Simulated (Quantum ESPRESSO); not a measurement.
# Band structure of MoS₂

MoS₂ (space group R3m, No. 160); a = 3.160 Å and c = 18.450 Å. The bands below were taken from an LDA calculation by Quantum ESPRESSO (a plane-wave cutoff of 544 eV and 10 × 10 × 10 k-points). Dots are the computed points. Zero is the top of the valence band.

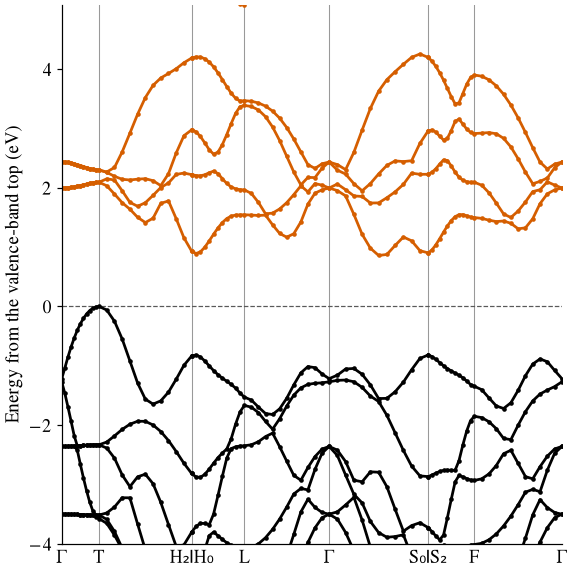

Along this path the valence-band top lies at T and the conduction-band bottom between S₀ and Γ (about 50 % of the way from S₀). The gap between them is 0.86 eV and indirect; the smallest vertical gap is 1.71 eV, between H₀ and L (about 8 % of the way from H₀). LDA as a rule gives too small a gap, so the measured one is probably larger. The run leaves out spin–orbit coupling, which splits some of these bands by up to a few tenths of an eV.

Wall times in the study that this comes from, which may hold more runs than are used here (Quantum ESPRESSO's pw.x, LDA, MoS2, 3 atoms, cutoff 544.2 eV), all on 4 MPI ranks of Arm Neoverse V2, shared host:

| run | k-mesh | wall time |
| --- | --- | --- |
| SCF | 10×10×10 | 43 s |
| bands at fixed density | – | 38 s |

Each time is that of one step. Some steps read the files of earlier runs, which need not all be listed here.

[This study's Quantum ESPRESSO runs used version 7.5.]
